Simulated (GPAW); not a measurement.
**Be5Fe: a ladder in the plane-wave cutoff**

Wanted: the cheapest choice of the plane-wave cutoff that holds the magnetic results of Be5Fe.

Program: GPAW 26.7.0. Level of theory: PBE; plane waves with GPAW's PAW setups, scalar-relativistic. Results are calculated unless marked as measured.

## (1) The starting structure

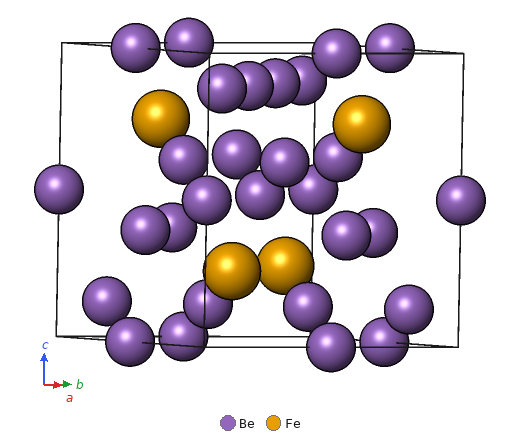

Start, viewed slightly off an axis; beryllium purple, iron orange. This picture shows the conventional cell, with its axes. Some periodic images of atoms are drawn too.

The cell comes from a database of computed structures and need not be the stable phase.

## (2) Rung 1 (250 eV), start ferro +

The ladder starts at a low cutoff and climbs, to see from where on the results stand still.

Contents of order1.py:

```python
import json
import numpy as np
from ase import Atoms
from ase.parallel import paropen, parprint
from gpaw import GPAW

atoms = Atoms(['Be', 'Be', 'Be', 'Be', 'Be', 'Fe'],
    cell=[[0.0, 2.91930543, 2.91930543],
         [2.91930543, 0.0, 2.91930543],
         [2.91930543, 2.91930543, 0.0]],
    scaled_positions=[[0.87575571, 0.87575571, 0.87575571],
         [0.87575571, 0.87575571, 0.37273286],
         [0.87575571, 0.37273286, 0.87575571],
         [0.37273286, 0.87575571, 0.87575571],
         [0.5, 0.5, 0.5],
         [0.25, 0.25, 0.25]],
    pbc=True,
    magmoms=[0.0, 0.0, 0.0, 0.0, 0.0, 2.8])
atoms.calc = GPAW(mode={'name': 'pw', 'ecut': 250},
    xc='PBE',
    kpts={'size': (8, 8, 8), 'gamma': True},
    occupations={'name': 'fermi-dirac', 'width': 0.05},
    convergence={'density': 1e-05, 'energy': 1e-05},
    maxiter=200,
    symmetry={'tolerance': 1e-4},
    txt='order1.txt')
e = atoms.get_potential_energy(force_consistent=True)
res = {'free_energy': e, 'energy_sigma0': atoms.get_potential_energy(), 'fermi_energy': atoms.calc.get_fermi_level()}
res['moments'] = atoms.get_magnetic_moments().tolist()
res['total'] = atoms.get_magnetic_moment()
parprint('site moments (muB):', np.round(res['moments'], 3))
parprint(f"total moment: {res['total']:.3f} muB")
parprint(f'free energy: {e:.6f} eV')
atoms.calc.write('order1.gpw')
with paropen('results.json', 'w') as f:
    json.dump(res, f)
```

Launch:

```
$ OMP_NUM_THREADS=1 mpirun -n 2 gpaw python order1.py > order1.log
```

What it wrote:

```text
site moments (muB): [-1.000e-03 -1.000e-03 -1.000e-03 -1.000e-03  2.000e-03  1.346e+00]
total moment: 1.479 muB
free energy: -27.703508 eV

--- order1.txt ---
Input parameters:
  mode=PW(ecut=250),
  convergence={'density': 1e-05, 'energy': 1e-05},
  kpts=MonkhorstPack(size=(8, 8, 8), gamma=True),
  maxiter=200,
  occupations=Occupations(name='fermi-dirac', width=0.05),
  symmetry=Symmetry(tolerance=0.0001),
  xc=XC(name='PBE')

Diagonalizing LCAO Hamiltonian
Converting LCAO to pw mode

                   Be
              Bee
                  Be

            Be

       Fe

Atoms  # Å, Bohr magnetons
|   | symbol |        x |        y |        z |    initial magnetic moments |
|---|--------|----------|----------|----------|-----------------------------|
| 0 |     Be | 5.113197 | 5.113197 | 5.113197 | ( 0.0000,  0.0000,  0.0000) |
| 1 |     Be | 3.644719 | 3.644719 | 5.113197 | ( 0.0000,  0.0000,  0.0000) |
| 2 |     Be | 3.644719 | 5.113197 | 3.644719 | ( 0.0000,  0.0000,  0.0000) |
| 3 |     Be | 5.113197 | 3.644719 | 3.644719 | ( 0.0000,  0.0000,  0.0000) |
| 4 |     Be | 2.919305 | 2.919305 | 2.919305 | ( 0.0000,  0.0000,  0.0000) |
| 5 |     Fe | 1.459653 | 1.459653 | 1.459653 | ( 0.0000,  0.0000,  2.8000) |

Unit cell  # Å
| periodic |        x |        y |        z |  lengths |    angles |
|----------|----------|----------|----------|----------|-----------|
|      yes | 0.000000 | 2.919305 | 2.919305 | 4.128521 | 60.000000 |
|      yes | 2.919305 | 0.000000 | 2.919305 | 4.128521 | 60.000000 |
|      yes | 2.919305 | 2.919305 | 0.000000 | 4.128521 | 60.000000 |

Number of symmetries: 24

BZ-sampling:
  Number of BZ points: 512
  Number of IBZ points: 29

  Monkhorst-Pack size: [8, 8, 8]
  Monkhorst-Pack shift: [0.0625, 0.0625, 0.0625]

Plane wave coefficients: 459
Cutoff: 250.0 eV

Spin-components: 2 (collinear spins)
Bands:           17
Projectors:      21
Spin-degeneracy: 1
Datatype:        complex128

Parallelization:
  kpt:    2
  domain: 1
  band:   1

Density:
  Valence electrons: 18.0
  Components: 2
  Grid points: [16 16 16]
  Charge: 0.0  # |e|

Potential:
  Grid points: [16 16 16]

[... setups left out ...]
Reference energy: -36610.379468  # eV

eigensolver:
  PPCG
  Converge bands: occupied
  niter=2

density mixing:
  MSR1-Mixer
  Pratt-step length: 0.05
  Maximum mixing coefficient: 0.75
  Old densities: 10
  SVD Regularization: 0.005
  Good broyden scale: 1.0
  Trust region scale: 1.0
  Backstep threshold: 4.0
  History deletion threshold: 6.0
  Fourier metric: weight=20.0, sigma=0.015

occupation numbers:
  Fermi-Dirac:
    width: 0.0500  # eV

poisson solver:
  ecut: 2000.0  # eV

xc functional:
  name: PBE with 2 nearest neighbor stencil

convergence criteria:
- Maximum integral of absolute [dens]ity change: 1e-05 electrons / valence electron
- Maximum [total energy] change in last 3 cyles: 1e-05 eV / valence electron
- Maximum integral of absolute [eigenst]ate change: 4e-08 eV^2 / valence electron
maximum number of iterations: 200

SCF iterations
|iter     |      energy | eigst |  dens |  magmom |
|---------|-------------|-------|-------|---------|
|iter:   1|       0s |  -28.328793 | +0.10 |       |  +2.8099|
|iter:   2|       1s |  -27.824492 | -1.60 | -0.77 |  +2.7730|
|iter:   3|       1s |  -27.567016 | -2.09 | -0.89 |  +2.6369|
|iter:   4|       2s |  -27.553105 | -2.32 | -1.03 |  +2.3602|
|iter:   5|       2s |  -27.639791 | -2.58 | -1.27 |  +2.0065|
|iter:   6|       2s |  -27.681811 | -2.88 | -1.44 |  +1.6343|
|iter:   7|       3s |  -27.687786 | -3.40 | -1.76 |  +1.4702|
|iter:   8|       3s |  -27.690941 | -4.21 | -2.04 |  +1.4502|
|iter:   9|       4s |  -27.691093 | -4.52 | -2.27 |  +1.4758|
|iter:  10|       4s |  -27.691109c| -5.85 | -3.11 |  +1.4781|
|iter:  11|       5s |  -27.691124c| -6.49 | -3.42 |  +1.4795|
|iter:  12|       5s |  -27.691124c| -7.68c| -3.94 |  +1.4792|
|iter:  13|       5s |  -27.691123c| -8.19c| -4.38 |  +1.4790|
|iter:  14|       6s |  -27.691123c| -8.61c| -5.10c|  +1.4790|

Converged in 14 steps
Energy contributions relative to reference atoms: (reference = -36610.379468)

Energy contributions:
  Kinetic:          19.942020
  Coulomb:         -10.088905
  Zero:              0.085392
  External:          0.000000
  Xc:              -37.617247
  Entropy:          -0.024769
  Spinorbit:         0.000000
  ----------------------------
  Free energy:     -27.703508
  Extrapolated:    -27.691123

dipole moment: (7.193928, 7.193928, 7.193928)  # |e|*Ang

Total magnetic moment: (0.000000, 0.000000, 1.479005)

Local magnetic moments
|        x |        y |         z |
|----------|----------|-----------|
| 0.000000 | 0.000000 | -0.001125 |  # Be   0
| 0.000000 | 0.000000 | -0.001125 |  # Be   1
| 0.000000 | 0.000000 | -0.001125 |  # Be   2
| 0.000000 | 0.000000 | -0.001125 |  # Be   3
| 0.000000 | 0.000000 |  0.002232 |  # Be   4
| 0.000000 | 0.000000 |  1.346110 |  # Fe   5

Fermi level: 7.415
Eigenvalues  # (at kpt = [0.000, 0.000, 0.000])
| band index |      eig [eV] | occ [0-1] |      eig [eV] | occ [0-1] |
|------------|---------------|-----------|---------------|-----------|
|          0 |        -2.653 |     1.000 |        -2.580 |     1.000 |
|          1 |         4.137 |     1.000 |         4.317 |     1.000 |
|          2 |         4.137 |     1.000 |         4.622 |     1.000 |
|          3 |         4.137 |     1.000 |         4.622 |     1.000 |
|          4 |         4.219 |     1.000 |         4.622 |     1.000 |
|          5 |         5.262 |     1.000 |         6.097 |     1.000 |
|          6 |         5.262 |     1.000 |         6.097 |     1.000 |
|          7 |         8.017 |     0.000 |         8.582 |     0.000 |
|          8 |         8.017 |     0.000 |         8.582 |     0.000 |
|          9 |         8.017 |     0.000 |         8.582 |     0.000 |
|         10 |        10.998 |     0.000 |        11.446 |     0.000 |
|         11 |        10.998 |     0.000 |        11.446 |     0.000 |
|         12 |        10.998 |     0.000 |        11.446 |     0.000 |
|         13 |        11.622 |     0.000 |        11.825 |     0.000 |
|         14 |        12.433 |     0.000 |        12.844 |     0.000 |
|        ... |               |           |               |           |
|         16 |        14.614 |     0.000 |        14.692 |     0.000 |

No gap
No difference between direct/indirect transitions
```

The job ended after 8.5 s (2 MPI ranks of Arm Neoverse V2, shared host; peak memory 0.32 GiB; 17 s of CPU time).

Spin moment in the augmentation sphere by atom:

| atom | spin moment in the augmentation sphere (μB) |
| --- | --- |
| Be1 | 0.00 |
| Be2 | 0.00 |
| Be3 | 0.00 |
| Be4 | 0.00 |
| Be5 | 0.00 |
| Fe6 | 1.35 |

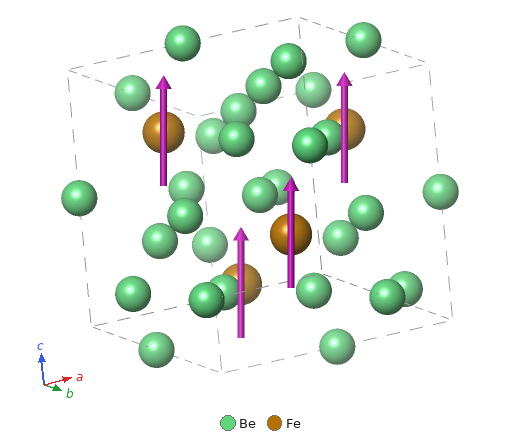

Spin moment in the augmentation sphere as arrows, the longest 1.35 μB. Up and down stand for the sign. Arrows give size and sign along the axis of quantisation, drawn up and down the page. Some periodic images of atoms are drawn too.

Numbers from this step:

| Item | Value |
| --- | --- |
| magnetization | 1.479 μB |
| final state | ferromagnetic |

After 14 cycles the largest moment stands at 1.35 μB.

## (3) Rung 2 (325 eV), start ferro +

order1.py is the script of step 2 with these lines changed:

```diff
@@ -18,3 +18,3 @@
     magmoms=[0.0, 0.0, 0.0, 0.0, 0.0, 2.8])
-atoms.calc = GPAW(mode={'name': 'pw', 'ecut': 250},
+atoms.calc = GPAW(mode={'name': 'pw', 'ecut': 325},
     xc='PBE',
```

What it wrote:

```text
site moments (muB): [-1.000e-03 -1.000e-03 -1.000e-03 -1.000e-03  2.000e-03  1.345e+00]
total moment: 1.479 muB
free energy: -27.812274 eV

--- order1.txt ---
Input parameters:
  mode=PW(ecut=325),
  convergence={'density': 1e-05, 'energy': 1e-05},
  kpts=MonkhorstPack(size=(8, 8, 8), gamma=True),
  maxiter=200,
  occupations=Occupations(name='fermi-dirac', width=0.05),
  symmetry=Symmetry(tolerance=0.0001),
  xc=XC(name='PBE')

Diagonalizing LCAO Hamiltonian
Converting LCAO to pw mode

                   Be
              Bee
                  Be

            Be

       Fe

Atoms  # Å, Bohr magnetons
|   | symbol |        x |        y |        z |    initial magnetic moments |
|---|--------|----------|----------|----------|-----------------------------|
| 0 |     Be | 5.113197 | 5.113197 | 5.113197 | ( 0.0000,  0.0000,  0.0000) |
| 1 |     Be | 3.644719 | 3.644719 | 5.113197 | ( 0.0000,  0.0000,  0.0000) |
| 2 |     Be | 3.644719 | 5.113197 | 3.644719 | ( 0.0000,  0.0000,  0.0000) |
| 3 |     Be | 5.113197 | 3.644719 | 3.644719 | ( 0.0000,  0.0000,  0.0000) |
| 4 |     Be | 2.919305 | 2.919305 | 2.919305 | ( 0.0000,  0.0000,  0.0000) |
| 5 |     Fe | 1.459653 | 1.459653 | 1.459653 | ( 0.0000,  0.0000,  2.8000) |

Number of symmetries: 24

BZ-sampling:
  Number of BZ points: 512
  Number of IBZ points: 29

  Monkhorst-Pack size: [8, 8, 8]
  Monkhorst-Pack shift: [0.0625, 0.0625, 0.0625]

Plane wave coefficients: 684
Cutoff: 325.0 eV

Spin-components: 2 (collinear spins)
Bands:           17
Projectors:      21
Spin-degeneracy: 1
Datatype:        complex128

Parallelization:
  kpt:    2
  domain: 1
  band:   1

[...]
|iter:  14|      10s |  -27.799884c| -8.48c| -5.08c|  +1.4788|

Converged in 14 steps
Energy contributions relative to reference atoms: (reference = -36610.379468)

Energy contributions:
  Kinetic:          20.946518
  Coulomb:         -11.218575
  Zero:              0.171844
  External:          0.000000
  Xc:              -37.687280
  Entropy:          -0.024781
  Spinorbit:         0.000000
  ----------------------------
  Free energy:     -27.812274
  Extrapolated:    -27.799884

dipole moment: (7.193493, 7.193493, 7.193493)  # |e|*Ang

Total magnetic moment: (0.000000, 0.000000, 1.478826)

Local magnetic moments
|        x |        y |         z |
|----------|----------|-----------|
| 0.000000 | 0.000000 | -0.001116 |  # Be   0
| 0.000000 | 0.000000 | -0.001116 |  # Be   1
| 0.000000 | 0.000000 | -0.001116 |  # Be   2
| 0.000000 | 0.000000 | -0.001116 |  # Be   3
| 0.000000 | 0.000000 |  0.002238 |  # Be   4
| 0.000000 | 0.000000 |  1.345028 |  # Fe   5

Fermi level: 7.414
Eigenvalues  # (at kpt = [0.000, 0.000, 0.000])
| band index |      eig [eV] | occ [0-1] |      eig [eV] | occ [0-1] |
|------------|---------------|-----------|---------------|-----------|
|          0 |        -2.653 |     1.000 |        -2.581 |     1.000 |
|          1 |         4.132 |     1.000 |         4.315 |     1.000 |
|          2 |         4.132 |     1.000 |         4.618 |     1.000 |
|          3 |         4.132 |     1.000 |         4.618 |     1.000 |
|          4 |         4.217 |     1.000 |         4.618 |     1.000 |
[...]
|         12 |        10.997 |     0.000 |        11.445 |     0.000 |
|         13 |        11.622 |     0.000 |        11.825 |     0.000 |
|         14 |        12.432 |     0.000 |        12.844 |     0.000 |
|        ... |               |           |               |           |
|         16 |        14.614 |     0.000 |        14.692 |     0.000 |

No gap
No difference between direct/indirect transitions
```

Run time: 13 s. Hardware: 2 MPI ranks; peak memory 0.34 GiB; 26 s of CPU time.

Spin moment in the augmentation sphere by atom:

| atom | spin moment in the augmentation sphere (μB) |
| --- | --- |
| Be1 | 0.00 |
| Be2 | 0.00 |
| Be3 | 0.00 |
| Be4 | 0.00 |
| Be5 | 0.00 |
| Fe6 | 1.35 |

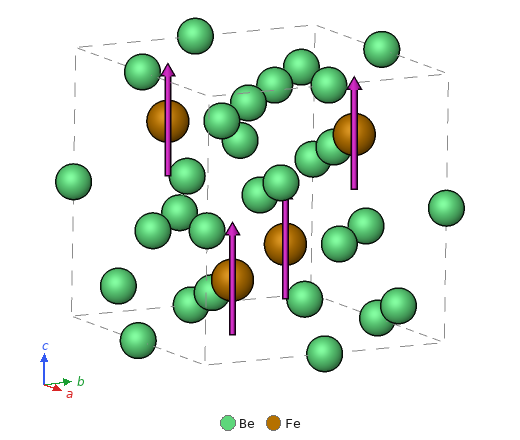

Spin moment in the augmentation sphere as arrows, the longest 1.35 μB. Up and down stand for the sign. Arrows give size and sign along the axis of quantisation, drawn up and down the page. Some periodic images of atoms are drawn too.

Read from the output:

```yaml
magnetization: 1.479 μB
final_state: ferromagnetic
```

The largest moment is that of rung 1, at 1.5 times its CPU time.

## (4) Rung 3 (400 eV), start ferro +

order1.py is the script of step 3 with these lines changed:

```diff
@@ -18,3 +18,3 @@
     magmoms=[0.0, 0.0, 0.0, 0.0, 0.0, 2.8])
-atoms.calc = GPAW(mode={'name': 'pw', 'ecut': 325},
+atoms.calc = GPAW(mode={'name': 'pw', 'ecut': 400},
     xc='PBE',
```

What it wrote:

```text
site moments (muB): [-1.00e-03 -1.00e-03 -1.00e-03 -1.00e-03  2.00e-03  1.35e+00]
total moment: 1.479 muB
free energy: -27.932674 eV

--- order1.txt ---
Input parameters:
  mode=PW(ecut=400),
  convergence={'density': 1e-05, 'energy': 1e-05},
  kpts=MonkhorstPack(size=(8, 8, 8), gamma=True),
  maxiter=200,
  occupations=Occupations(name='fermi-dirac', width=0.05),
  symmetry=Symmetry(tolerance=0.0001),
[...]
|          4 |         4.214 |     1.000 |         4.617 |     1.000 |
[...]
|         12 |        10.991 |     0.000 |        11.439 |     0.000 |
|         13 |        11.620 |     0.000 |        11.822 |     0.000 |
|         14 |        12.423 |     0.000 |        12.834 |     0.000 |
|        ... |               |           |               |           |
|         16 |        14.609 |     0.000 |        14.686 |     0.000 |

No gap
No difference between direct/indirect transitions

[key lines of the parts left out:]
Free energy:     -27.932674
Converged in 14 steps
dipole moment: (7.205508, 7.205508, 7.205508)  # |e|*Ang
Fermi level: 7.411
```

Wall time 12 s (2 MPI ranks); peak memory 0.36 GiB; 24 s of CPU time.

Numbers from this step:

| Quantity | Value |
| --- | --- |
| magnetization | 1.479 μB |
| final state | ferromagnetic |
| largest moment | 1.350 μB |

The largest moment is that of rung 2, at 0.95 times its CPU time.

## (5) Rung 4 (500 eV), start ferro +

order1.py is the script of step 4 with these lines changed:

```diff
@@ -18,3 +18,3 @@
     magmoms=[0.0, 0.0, 0.0, 0.0, 0.0, 2.8])
-atoms.calc = GPAW(mode={'name': 'pw', 'ecut': 400},
+atoms.calc = GPAW(mode={'name': 'pw', 'ecut': 500},
     xc='PBE',
```

What it wrote:

```text
site moments (muB): [-1.00e-03 -1.00e-03 -1.00e-03 -1.00e-03  2.00e-03  1.35e+00]
total moment: 1.478 muB
free energy: -28.048903 eV

--- order1.txt ---
Input parameters:
  mode=PW(ecut=500),
  convergence={'density': 1e-05, 'energy': 1e-05},
  kpts=MonkhorstPack(size=(8, 8, 8), gamma=True),
  maxiter=200,
  occupations=Occupations(name='fermi-dirac', width=0.05),
  symmetry=Symmetry(tolerance=0.0001),
[...]
|          4 |         4.212 |     1.000 |         4.614 |     1.000 |
[...]
|         12 |        10.990 |     0.000 |        11.437 |     0.000 |
|         13 |        11.618 |     0.000 |        11.820 |     0.000 |
|         14 |        12.420 |     0.000 |        12.831 |     0.000 |
|        ... |               |           |               |           |
|         16 |        14.606 |     0.000 |        14.683 |     0.000 |

No gap
No difference between direct/indirect transitions

[key lines of the parts left out:]
Free energy:     -28.048903
Converged in 14 steps
dipole moment: (7.213203, 7.213203, 7.213203)  # |e|*Ang
Fermi level: 7.408
```

Elapsed: 21 s, on 2 MPI ranks; peak memory 0.4 GiB.

This step gave:

```yaml
magnetization: 1.478 μB
final_state: ferromagnetic
largest_moment: 1.350 μB
```

The largest moment is that of rung 3, at 1.8 times its CPU time.

## (6) Rung 5 (650 eV), start ferro +

order1.py is the script of step 5 with these lines changed:

```diff
@@ -18,3 +18,3 @@
     magmoms=[0.0, 0.0, 0.0, 0.0, 0.0, 2.8])
-atoms.calc = GPAW(mode={'name': 'pw', 'ecut': 500},
+atoms.calc = GPAW(mode={'name': 'pw', 'ecut': 650},
     xc='PBE',
```

What it wrote:

```text
site moments (muB): [-1.000e-03 -1.000e-03 -1.000e-03 -1.000e-03  2.000e-03  1.351e+00]
total moment: 1.479 muB
free energy: -28.071485 eV

--- order1.txt ---
Input parameters:
  mode=PW(ecut=650),
  convergence={'density': 1e-05, 'energy': 1e-05},
  kpts=MonkhorstPack(size=(8, 8, 8), gamma=True),
  maxiter=200,
  occupations=Occupations(name='fermi-dirac', width=0.05),
  symmetry=Symmetry(tolerance=0.0001),
[...]
|          4 |         4.210 |     1.000 |         4.613 |     1.000 |
[...]
|         12 |        10.988 |     0.000 |        11.435 |     0.000 |
|         13 |        11.617 |     0.000 |        11.818 |     0.000 |
|         14 |        12.417 |     0.000 |        12.828 |     0.000 |
|        ... |               |           |               |           |
|         16 |        14.604 |     0.000 |        14.681 |     0.000 |

No gap
No difference between direct/indirect transitions

[key lines of the parts left out:]
Free energy:     -28.071485
Converged in 14 steps
dipole moment: (7.213496, 7.213496, 7.213496)  # |e|*Ang
Fermi level: 7.407
```

It took 24 s on 2 MPI ranks; peak memory 0.43 GiB.

Read from the output:

```
magnetization  : 1.479 μB
final state    : ferromagnetic
largest moment : 1.351 μB
```

The largest moment is that of rung 4, at 1.1 times its CPU time.

## (7) Rung 6 (800 eV), start ferro +

order1.py is the script of step 6 with these lines changed:

```diff
@@ -18,3 +18,3 @@
     magmoms=[0.0, 0.0, 0.0, 0.0, 0.0, 2.8])
-atoms.calc = GPAW(mode={'name': 'pw', 'ecut': 650},
+atoms.calc = GPAW(mode={'name': 'pw', 'ecut': 800},
     xc='PBE',
```

What it wrote:

```text
site moments (muB): [-1.000e-03 -1.000e-03 -1.000e-03 -1.000e-03  2.000e-03  1.352e+00]
total moment: 1.479 muB
free energy: -28.093337 eV

--- order1.txt ---
Input parameters:
  mode=PW(ecut=800),
  convergence={'density': 1e-05, 'energy': 1e-05},
  kpts=MonkhorstPack(size=(8, 8, 8), gamma=True),
  maxiter=200,
  occupations=Occupations(name='fermi-dirac', width=0.05),
  symmetry=Symmetry(tolerance=0.0001),
[...]
|          4 |         4.210 |     1.000 |         4.613 |     1.000 |
[...]
|         12 |        10.987 |     0.000 |        11.434 |     0.000 |
|         13 |        11.617 |     0.000 |        11.818 |     0.000 |
|         14 |        12.414 |     0.000 |        12.825 |     0.000 |
|        ... |               |           |               |           |
|         16 |        14.603 |     0.000 |        14.680 |     0.000 |

No gap
No difference between direct/indirect transitions

[key lines of the parts left out:]
Free energy:     -28.093337
Converged in 14 steps
dipole moment: (7.216139, 7.216139, 7.216139)  # |e|*Ang
Fermi level: 7.406
```

Wall time 35 s (2 MPI ranks); peak memory 0.47 GiB; 70 s of CPU time.

Numbers from this step:

```yaml
magnetization: 1.479 μB
final_state: ferromagnetic
largest_moment: 1.352 μB
```

The largest moment is that of rung 5, at 1.5 times its CPU time.

## (8) The rungs together

Ladder, by row:

| rung | cutoff (eV) | state from the first start | moment, first (μB) | CPU time (s) |
| --- | --- | --- | --- | --- |
| 1 | 250 | ferromagnetic | 1.346 | 16.78 |
| 2 | 325 | ferromagnetic | 1.345 | 25.68 |
| 3 | 400 | ferromagnetic | 1.35 | 24.35 |
| 4 | 500 | ferromagnetic | 1.35 | 42.8 |
| 5 | 650 | ferromagnetic | 1.351 | 46.93 |
| 6 | 800 | ferromagnetic | 1.352 | 70.44 |

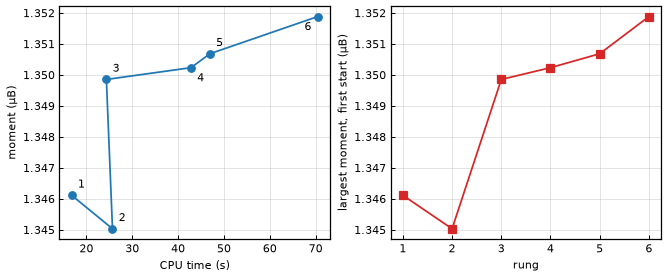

Result against cost, rungs numbered as in the table, and the moment by rung.

## (9) Summary of results

```
range of the moment in the table, first start             : 1.35 to 1.35 μB
range of CPU time                                         : 17 s to 70 s
first rung from which all stay within 0.03 μB of the last : 1
```

In words: From rung 1 on the result stays within 0.0069 μB of the last rung, inside the margin of 0.03 μB set for it, at 24 % of the last rung's cost. Only the parallel start was run, so no other order was compared.

[Logs and program files are shortened in this print: banners, set-up blocks, solver, clock and traceback lines can be left out without a mark of their own.]

[Logs are printed without paths, hosts, clocks, repeated set-up lines and the standing remarks that a program may print on its own settings, such as how far it seeks lower states.]

[Hosts, paths, dates, database ids (printed as entryN), source tags and the programs' standing remarks are cut or masked in the printed files.]

[Where a cell is said to come from a database of computed structures, the database is the Materials Project.]
